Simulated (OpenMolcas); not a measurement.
## Multiconfigurational calculation for Co²⁺

Co²⁺, among 6 point charges of −1 e at 2.12 Å, octahedron (Oh), whose field is part of the energies. Computed at this level: state-averaged CASSCF, active space 7 electrons in the shell 3d, basis ANO-RCC-VDZP, DKH2 scalar Hamiltonian, spin-orbit coupling by RASSI with atomic mean-field integrals (OpenMolcas).

**Summary**

- outcome: converged
- energy of the lowest spin-free term: −1394.00972 hartree
- energy of the lowest spin-orbit level: −1394.01319 hartree
- largest spread among components of a term: 0.0 cm⁻¹
- hardware: 1 thread of Arm Neoverse N1, 24 GiB of memory available, shared host
- wall time: 15 s

**Remarks**

Without dynamic correlation the splittings between terms come out too large, often by 20 to 50 %. Limits: point charges lack covalency, field too small at true ligand charges; small active space favours high spin, ground spin may be wrong.

**Input**
```
&GATEWAY
Coord
1

Co 0.0 0.0 0.0
Basis=ANO-RCC-VDZP
Group=XYZ
NoMove
AngMom=0.0 0.0 0.0
AMFI
XField
3 Angstrom 0
2.120000 0.000000 0.000000 -1.000000
0.000000 2.120000 0.000000 -1.000000
0.000000 0.000000 2.120000 -1.000000
&SEWARD
&RASSCF
FileOrb=start.orb
Symmetry=1
Spin=4
nActEl=7 0 0
Inactive=3 6
Ras2=5 0
CIRoot=10 10 1
SDav=10
CIMx=300
Iter=120 100
PrWF=0.3
OrbListing=Nothing
MaxOrb=0
>>> COPY $Project.JobIph JOB001
&RASSCF
FileOrb=start.orb
Symmetry=1
Spin=2
nActEl=7 0 0
Inactive=3 6
Ras2=5 0
CIRoot=40 40 1
SDav=40
CIMx=300
Iter=120 100
PrWF=0.3
OrbListing=Nothing
MaxOrb=0
>>> COPY $Project.JobIph JOB002
&RASSI
NrOfJobIphs=2 10 40
1 2 3 4 5 6 7 8 9 10
1 2 3 4 5 6 7 8 9 10 11 12 13 14 15 16 17 18 19 20 21 22 23 24 25 26 27
28 29 30 31 32 33 34 35 36 37 38 39 40
IphNames
JOB001
JOB002
EJob
SpinOrbit
DIPRint=1.0
SOCoupling=1000.0
Subsets=2
Property=9
'ANGMOM' 1 'ANGMOM' 2 'ANGMOM' 3 'MLTPL  1' 1 'MLTPL  1' 2 'MLTPL  1' 3
'AMFI' 1 'AMFI' 2 'AMFI' 3
SOProperty=3
'ANGMOM' 1 'ANGMOM' 2 'ANGMOM' 3
```

The file start.orb holds starting orbitals from an earlier step. A driver script formed the levels outside the program, from RASSI's spin-orbit matrix and the active-space energies, averaged over the components of each term or state.

Launched with:
```bash
OMP_NUM_THREADS=1 MOLCAS_MEM=1689 MOLCAS_PROJECT=a pymolcas a.inp > a.log  # once for each step of the input, in one work folder
```

**Log (extracts)**
```
--- SEWARD ---
Basis set label: CO.ANO-RCC...5S4P2D1F.

      Electronic valence basis set:
      ------------------
      Associated Effective Charge  27.000000 au
      Associated Actual Charge     27.000000 au
      Nuclear Model: Point charge

      Shell  nPrim  nBasis  Cartesian Spherical Contaminant
         s      21       5        X
         p      15       4        X
         d      10       2                 X
         f       6       1                 X
                  Relativistic Douglas-Kroll-Hess integrals:
                    - DKH order of Hamiltonian: 2
                    - DKH order of Properties : 0
                  Atomic mean-field integrals
--- RASSCF ---
Wave function specifications:
      -----------------------------

      Number of closed shell electrons          18
      Number of electrons in active shells       7
      Max number of holes in RAS1 space          0
      Max nr of electrons in RAS3 space          0
      Number of inactive orbitals                9
      Number of active orbitals                  5
      Number of secondary orbitals              20
      Spin quantum number                      1.5
      State symmetry                             1
Orbital specifications:
      -----------------------

      Symmetry species                           1   2
                                                ag  au
      Frozen orbitals                            0   0
      Inactive orbitals                          3   6
      Active orbitals                            5   0
      RAS1 orbitals                              0   0
      RAS2 orbitals                              5   0
      RAS3 orbitals                              0   0
      Secondary orbitals                         7  13
      Deleted orbitals                           0   0
      Number of basis functions                 15  19
      Number of CSFs                            10
      Number of root(s) required                10
      Iter CI   SX   CI       RASSCF       Energy    max ROT     max BLB   max BLB  Level Ln srch  Step   QN
          iter iter root      energy       change     param      element    value   shift minimum  type update
 Nr of preliminary CI iterations:   1
      Total energies have been shifted. Add                -1000.00 au
        1   1    5    0  -393.92009708    0.00E+00  -8.73E-02    6  13 1  2.37E-01*  0.10   0.00    SX    NO
        2   1    5    0  -393.94752140   -2.74E-02* -5.23E-02    6  12 2  2.18E-01*  0.37   0.00    SX    NO
        3   1    5    0  -393.96566088   -1.81E-02*  3.65E-02    6  12 2 -1.31E-01*  0.17   0.00    SX    NO
        4   1    5    0  -393.97090529   -5.24E-03*  2.75E-02    6  12 2  9.95E-02*  0.31   0.00    SX    NO
        5   1    5    0  -393.97481067   -3.91E-03*  1.08E-02    6  12 2 -7.21E-02*  0.21   0.59    LS   YES
        6   1    5    0  -393.97862274   -3.81E-03* -6.30E-04    6  12 2 -4.62E-03*  0.24   1.05    QN   YES
        7   1    4    0  -393.97863316   -1.04E-05* -7.11E-05    5  11 2 -2.72E-04*  0.25   1.04    QN   YES
        8   1    3    0  -393.97863325   -9.70E-08* -3.06E-05    5  12 1 -6.53E-05   0.25   1.31    QN   YES
        9   1    3    0  -393.97863326   -8.58E-09   2.08E-06    4  10 2  1.26E-05   0.25   1.04    QN   YES
      Convergence after  9 iterations
       10   1    3    0  -393.97863326   -7.91E-11   2.08E-06    6  12 2  2.41E-06   0.25   1.04    QN   YES
      Natural orbitals and occupation numbers for root  1
      sym 1:   1.076626   1.076626   1.923374   1.923374   1.000000
      Natural orbitals and occupation numbers for root  2
      sym 1:   1.040343   1.959657   1.000000   1.959657   1.040343
      Natural orbitals and occupation numbers for root  3
      sym 1:   1.950578   1.950578   1.049422   1.049422   1.000000
::    RASSCF root number  1 Total energy:  -1394.00972464
::    RASSCF root number  2 Total energy:  -1394.00972464
::    RASSCF root number  3 Total energy:  -1394.00972464
::    RASSCF root number  4 Total energy:  -1394.00206348
::    RASSCF root number  5 Total energy:  -1394.00206348
::    RASSCF root number  6 Total energy:  -1394.00206348
::    RASSCF root number  7 Total energy:  -1393.99258773
::    RASSCF root number  8 Total energy:  -1393.91946018
::    RASSCF root number  9 Total energy:  -1393.91946018
::    RASSCF root number 10 Total energy:  -1393.91946018
--- RASSCF ---
Wave function specifications:
      -----------------------------

      Number of closed shell electrons          18
      Number of electrons in active shells       7
      Max number of holes in RAS1 space          0
      Max nr of electrons in RAS3 space          0
      Number of inactive orbitals                9
      Number of active orbitals                  5
      Number of secondary orbitals              20
      Spin quantum number                      0.5
      State symmetry                             1
Orbital specifications:
      -----------------------

      Symmetry species                           1   2
                                                ag  au
      Frozen orbitals                            0   0
      Inactive orbitals                          3   6
      Active orbitals                            5   0
      RAS1 orbitals                              0   0
      RAS2 orbitals                              5   0
      RAS3 orbitals                              0   0
      Secondary orbitals                         7  13
      Deleted orbitals                           0   0
      Number of basis functions                 15  19
      Number of CSFs                            40
      Number of root(s) required                40
      Iter CI   SX   CI       RASSCF       Energy    max ROT     max BLB   max BLB  Level Ln srch  Step   QN
          iter iter root      energy       change     param      element    value   shift minimum  type update
 Nr of preliminary CI iterations:   1
      Total energies have been shifted. Add                -1000.00 au
        1   1    3    0  -393.85709970    0.00E+00  -5.30E-03    8  15 1 -1.42E-02*  0.24   0.00    SX    NO
        2   1    5    0  -393.85733588   -2.36E-04* -2.63E-03    6  10 2 -1.56E-02*  0.23   0.00    SX    NO
        3   1    5    0  -393.85739129   -5.54E-05*  2.30E-03    6  10 2  8.71E-03*  0.24   0.00    SX    NO
        4   1    5    0  -393.85742070   -2.94E-05*  1.68E-03    6  10 2 -7.27E-03*  0.23   0.00    SX    NO
        5   1    5    0  -393.85743706   -1.64E-05* -7.26E-04    6  10 2  5.39E-03*  0.24   0.57    LS   YES
        6   1    3    0  -393.85745984   -2.28E-05*  1.20E-05    6  10 2 -6.38E-05   0.23   1.00    QN   YES
        7   1    3    0  -393.85745984   -5.97E-09  -2.63E-06    6  10 2 -1.81E-05   0.23   1.26    QN   YES
      Convergence after  7 iterations
        8   1    3    0  -393.85745984   -2.83E-10  -2.63E-06    6   7 2  1.88E-07   0.23   1.26    QN   YES
      Natural orbitals and occupation numbers for root  1
      sym 1:   0.678899   1.729902   1.215513   1.648176   1.727510
      Natural orbitals and occupation numbers for root  2
      sym 1:   0.678899   1.673823   1.215513   1.755550   1.676215
      Natural orbitals and occupation numbers for root  3
      sym 1:   1.103363   1.546866   1.381128   1.539189   1.429454
::    RASSCF root number  1 Total energy:  -1393.92328919
::    RASSCF root number  2 Total energy:  -1393.92328919
::    RASSCF root number  3 Total energy:  -1393.92110609
::    RASSCF root number  4 Total energy:  -1393.92110609
::    RASSCF root number  5 Total energy:  -1393.92110609
::    RASSCF root number  6 Total energy:  -1393.92048670
::    RASSCF root number  7 Total energy:  -1393.92048670
::    RASSCF root number  8 Total energy:  -1393.92048670
::    RASSCF root number  9 Total energy:  -1393.91823991
::    RASSCF root number 10 Total energy:  -1393.89458044
::    RASSCF root number 11 Total energy:  -1393.89458044
::    RASSCF root number 12 Total energy:  -1393.89458044
::    RASSCF root number 13 Total energy:  -1393.89316272
::    RASSCF root number 14 Total energy:  -1393.89316272
::    RASSCF root number 15 Total energy:  -1393.89316272
::    RASSCF root number 16 Total energy:  -1393.89128708
::    RASSCF root number 17 Total energy:  -1393.89128708
::    RASSCF root number 18 Total energy:  -1393.89128708
::    RASSCF root number 19 Total energy:  -1393.89108231
::    RASSCF root number 20 Total energy:  -1393.89108231
::    RASSCF root number 21 Total energy:  -1393.88541367
::    RASSCF root number 22 Total energy:  -1393.88541367
::    RASSCF root number 23 Total energy:  -1393.88541367
::    RASSCF root number 24 Total energy:  -1393.88141316
::    RASSCF root number 25 Total energy:  -1393.88141316
::    RASSCF root number 26 Total energy:  -1393.87953962
::    RASSCF root number 27 Total energy:  -1393.87953962
::    RASSCF root number 28 Total energy:  -1393.87953962
::    RASSCF root number 29 Total energy:  -1393.80804917
::    RASSCF root number 30 Total energy:  -1393.80804917
--- RASSI ---
SPIN-FREE ENERGIES:
  (Shifted by EMIN (a.u.) =      -1394.0097246359)

 SF State       Relative EMIN(au)   Rel lowest level(eV)    D:o, cm**(-1)      L_eff

     1             0.0000000000        0.0000000000              0.0000         3.0
     2             0.0000000000        0.0000000000              0.0000         3.0
     3             0.0000000000        0.0000000000              0.0000         3.0
     4             0.0076611594        0.2084707682           1681.4301         3.0
     5             0.0076611594        0.2084707682           1681.4301         3.0
     6             0.0076611594        0.2084707682           1681.4301         3.0
     7             0.0171369024        0.4663188709           3761.1153         3.0
    11             0.0864354497        2.3520284058          18970.3884         4.0
    12             0.0864354497        2.3520284058          18970.3884         4.0
    13             0.0886185454        2.4114334664          19449.5226         4.0
    14             0.0886185454        2.4114334664          19449.5226         4.0
    15             0.0886185454        2.4114334664          19449.5226         4.0
    16             0.0892379342        2.4282878960          19585.4627         4.0
    17             0.0892379342        2.4282878960          19585.4627         4.0
    18             0.0892379342        2.4282878960          19585.4627         4.0
    10             0.0902644545        2.4562209369          19810.7579         1.0
     8             0.0902644545        2.4562209369          19810.7579         1.0
     9             0.0902644545        2.4562209369          19810.7579         1.0
    19             0.0914847295        2.4894263103          20078.5773         4.0
    20             0.1151441993        3.1332332803          25271.2307         2.9
    21             0.1151441993        3.1332332803          25271.2307         2.9
    22             0.1151441993        3.1332332803          25271.2307         2.9
    23             0.1165619193        3.1718114088          25582.3843         5.0
    24             0.1165619193        3.1718114088          25582.3843         5.0
    25             0.1165619193        3.1718114088          25582.3843         5.0
    26             0.1184375603        3.2228501984          25994.0399         4.8
    27             0.1184375603        3.2228501984          25994.0399         4.8
    28             0.1184375603        3.2228501984          25994.0399         4.8
    29             0.1186423290        3.2284222405          26038.9814         4.9
    30             0.1186423290        3.2284222405          26038.9814         4.9
    31             0.1243109693        3.3826737991          27283.1042         4.1
    32             0.1243109693        3.3826737991          27283.1042         4.1
    33             0.1243109693        3.3826737991          27283.1042         4.1
    34             0.1283114730        3.4915330512          28161.1132         2.1
    35             0.1283114730        3.4915330512          28161.1132         2.1
    36             0.1301850204        3.5425148736          28572.3094         2.4
    37             0.1301850204        3.5425148736          28572.3094         2.4
    38             0.1301850204        3.5425148736          28572.3094         2.4
    39             0.2016754623        5.4878689017          44262.6477         3.0
    40             0.2016754623        5.4878689017          44262.6477         3.0
Eigenvalues of complex Hamiltonian:
   -----------------------------------
  (Shifted by EMIN (a.u.) =      -1394.0097246359)

 SO State       Relative EMIN(au)   Rel lowest level(eV)    D:o, cm**(-1)     J-value

     1            -0.0034655054        0.0000000000              0.0000         3.5
     2            -0.0034655054        0.0000000000              0.0000         3.5
     3            -0.0021371669        0.0361459326            291.5366         3.1
     4            -0.0021371669        0.0361459326            291.5366         3.3
     5            -0.0021371669        0.0361459326            291.5366         3.6
     6            -0.0021371669        0.0361459326            291.5366         3.5
     7             0.0001675053        0.0988592574            797.3537         3.2
     8             0.0001675053        0.0988592574            797.3537         2.9
     9             0.0001675053        0.0988592574            797.3537         3.2
    10             0.0001675053        0.0988592574            797.3537         2.8
    11             0.0015188638        0.1356315957           1093.9426         2.4
    12             0.0015188638        0.1356315957           1093.9426         2.4
    13             0.0071638415        0.2892392646           2332.8720         2.8
    14             0.0071638415        0.2892392646           2332.8720         2.8
    15             0.0074194252        0.2961940524           2388.9661         2.6
    16             0.0074194252        0.2961940524           2388.9661         2.6
    17             0.0074194252        0.2961940524           2388.9661         3.1
    18             0.0074194252        0.2961940524           2388.9661         3.1
    19             0.0085841392        0.3278875345           2644.5913         2.0
    20             0.0085841392        0.3278875345           2644.5913         2.3
    21             0.0085841392        0.3278875345           2644.5913         2.0
    22             0.0085841392        0.3278875345           2644.5913         2.3
    23             0.0088816833        0.3359841223           2709.8947         2.4
    24             0.0088816833        0.3359841223           2709.8947         2.4
    25             0.0180645106        0.5858615835           4725.2923         2.3
    26             0.0180645106        0.5858615835           4725.2923         2.2
    27             0.0180645106        0.5858615835           4725.2923         2.2
    28             0.0180645106        0.5858615835           4725.2923         2.3
    29             0.0850998069        2.4099849213          19437.8393         3.3
    30             0.0850998069        2.4099849213          19437.8393         3.3
    31             0.0850998069        2.4099849213          19437.8393         3.8
    32             0.0850998069        2.4099849213          19437.8393         3.8
    33             0.0870394273        2.4627646817          19863.5367         2.9
    34             0.0870394273        2.4627646817          19863.5367         3.0
    35             0.0870394273        2.4627646817          19863.5367         4.2
    36             0.0870394273        2.4627646817          19863.5367         4.2
    37             0.0888463689        2.5119340674          20260.1146         2.0
    38             0.0888463689        2.5119340674          20260.1146         2.0
    39             0.0888982850        2.5133467774          20271.5089         1.4
    40             0.0888982850        2.5133467774          20271.5089         1.4
    41             0.0888982850        2.5133467774          20271.5089         2.4
Weights of the five most important spin-orbit-free states for each spin-orbit state.

 SO State  Total energy (au)           Spin-free states, spin, and weights
 -------------------------------------------------------------------------------------------------------
    1        -0.003466       1 1.5  0.3265    3 1.5  0.3265    2 1.5  0.3265    5 1.5  0.0063    6 1.5  0.0063
    2        -0.003466       3 1.5  0.3265    2 1.5  0.3265    1 1.5  0.3265    6 1.5  0.0063    5 1.5  0.0063
    3        -0.002137       3 1.5  0.5236    1 1.5  0.2042    2 1.5  0.1865    5 1.5  0.0331    4 1.5  0.0265
    4        -0.002137       3 1.5  0.5325    2 1.5  0.2213    1 1.5  0.1605    5 1.5  0.0328    6 1.5  0.0263
    5        -0.002137       2 1.5  0.4178    1 1.5  0.4119    3 1.5  0.0846    6 1.5  0.0314    4 1.5  0.0295
    6        -0.002137       1 1.5  0.4424    2 1.5  0.3935    3 1.5  0.0783    4 1.5  0.0310    6 1.5  0.0299
    7         0.000168       3 1.5  0.3242    1 1.5  0.2781    2 1.5  0.2234    6 1.5  0.0757    5 1.5  0.0616
    8         0.000168       2 1.5  0.3146    1 1.5  0.2699    3 1.5  0.2411    4 1.5  0.0873    5 1.5  0.0479
    9         0.000168       3 1.5  0.3184    1 1.5  0.2672    2 1.5  0.2400    6 1.5  0.0766    5 1.5  0.0543
   10         0.000168       2 1.5  0.3228    1 1.5  0.2856    3 1.5  0.2172    4 1.5  0.0684    5 1.5  0.0614
   11         0.001519       2 1.5  0.3210    3 1.5  0.3210    1 1.5  0.3210    4 1.5  0.0121    5 1.5  0.0121
   12         0.001519       3 1.5  0.3210    2 1.5  0.3210    1 1.5  0.3210    5 1.5  0.0121    4 1.5  0.0121
```

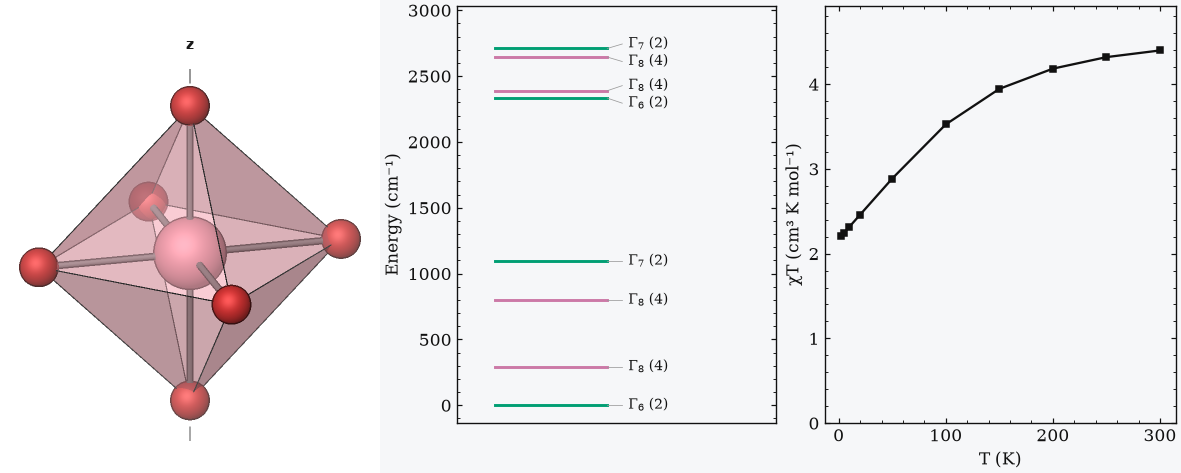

**Figure 1.** Co²⁺ (3d⁷) among 6 point charges of −1 e at 2.12 Å, arranged as: octahedron (Oh), with its levels and susceptibility. Labels give the representation in O, Td, D4 or D3 as the site allows (double group for half-integer spin) where it could be assigned and, in brackets, the degeneracy; spin-free states, where drawn, share the zero of the spin-orbit levels. Powder susceptibility by Van Vleck's formula. The ground level is Γ₆, a Kramers doublet, 100 % from states of spin multiplicity 4. Its principal g values are 4.82, 4.82 and 4.82, isotropic. The next level lies at 292 cm⁻¹ (Γ₈). χT is 2.20 cm³ K mol⁻¹ at 2 K and 4.40 at 300 K, an effective moment of 5.93 μB.
